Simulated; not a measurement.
# Dielectric function of SrCl₂

SrCl₂, cubic, space group Fm3̄m (No. 225), a = 6.977 Å. The response was computed with LDA, for independent particles, on a mesh of 6 × 6 × 6 k-points, with Gaussian lines of 0.17 eV full width.

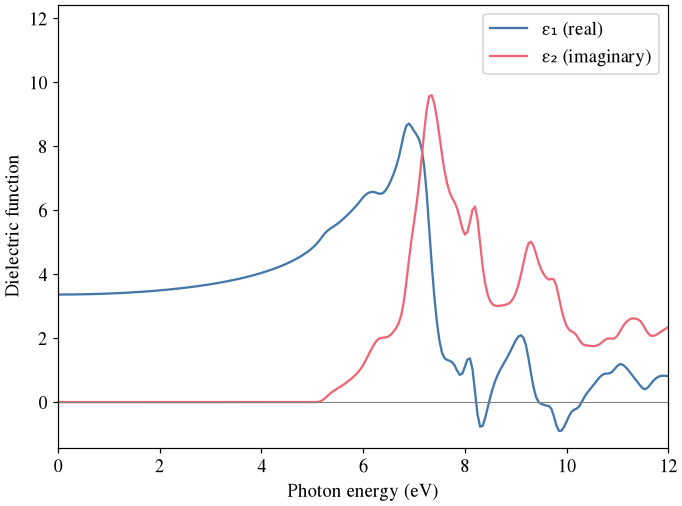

With the ions held still, the dielectric constant at zero frequency is 3.36; its root, 1.83, is the refractive index between the lattice vibrations and the gap. ε₂ is largest at 7.3 eV, where it reaches 9.60, with further clear peaks at 8.2 and 9.3 eV. ε₁ first turns negative at 8.2 eV. The smallest vertical gap on the mesh is 5.16 eV.

Small bumps, above all near the onset, can be left over from the k-mesh. The attraction between electron and hole is left out; with a gap this wide it binds excitons that shape the first part of a measured spectrum. Local fields are left out too. The smallest gap of all, 4.88 eV on the mesh, is indirect; the weak absorption that sets in there needs phonons and is missing here. LDA as a rule gives too small gaps, so direct absorption probably starts at a higher energy in the real crystal.

Measured cost: 3.6 s on 4 threads of Intel Xeon Platinum 8559C (Emerald Rapids), shared host (SCF and optical response, LDA, SrCl2, 3 atoms, k-mesh 6×6×6, cutoff 420 eV, dense mesh 6×6×6).
